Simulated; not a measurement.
# Band structure of SrTiO₃

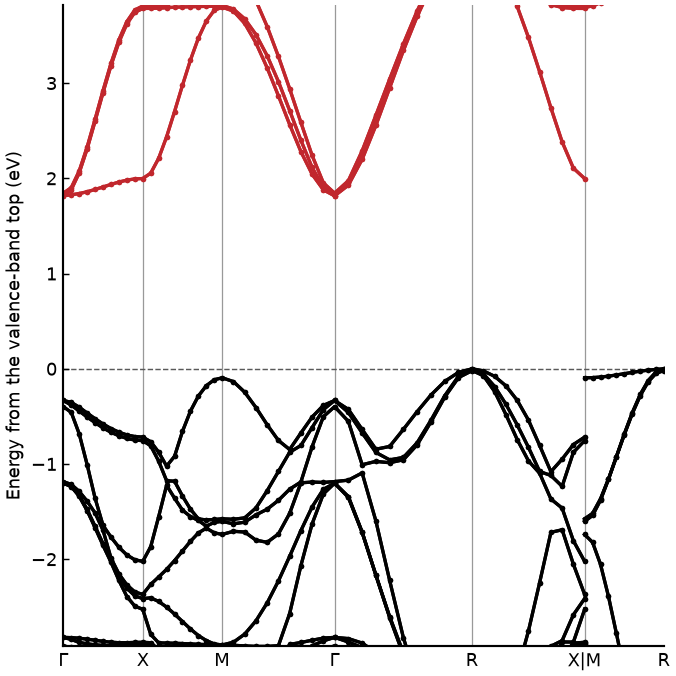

Tausonite (SrTiO₃) (space group Pm3̄m, No. 221), a = 3.905 Å. The plot shows bands calculated with the PBEsol functional and spin–orbit coupling (a plane-wave cutoff of 420 eV and 6 × 6 × 6 k-points). Dots are the computed points. Zero is the top of the valence band.

Along this path the valence-band top lies at R and the conduction-band bottom at Γ. That makes an indirect gap of 1.82 eV. Vertical transitions start at 2.15 eV, at Γ. Gaps from PBEsol tend to fall short of measured ones, often by a third or more.

| point | highest filled (eV) | lowest empty (eV) | difference (eV) |
| --- | --- | --- | --- |
| Γ | −0.33 | 1.82 | 2.15 |
| X | −0.72 | 2.00 | 2.72 |
| M | −0.10 | 3.80 | 3.89 |
| R | 0.00 | 4.48 | 4.48 |

Some of these levels lie outside the frame of the plot.

Run time: 65 s on 8 threads of Intel Xeon at 2.70GHz, shared host (SCF, optical response and bands, PBEsol, spin-orbit, SrTiO3, 5 atoms, k-mesh 6×6×6, cutoff 420 eV, dense mesh 8×8×8).
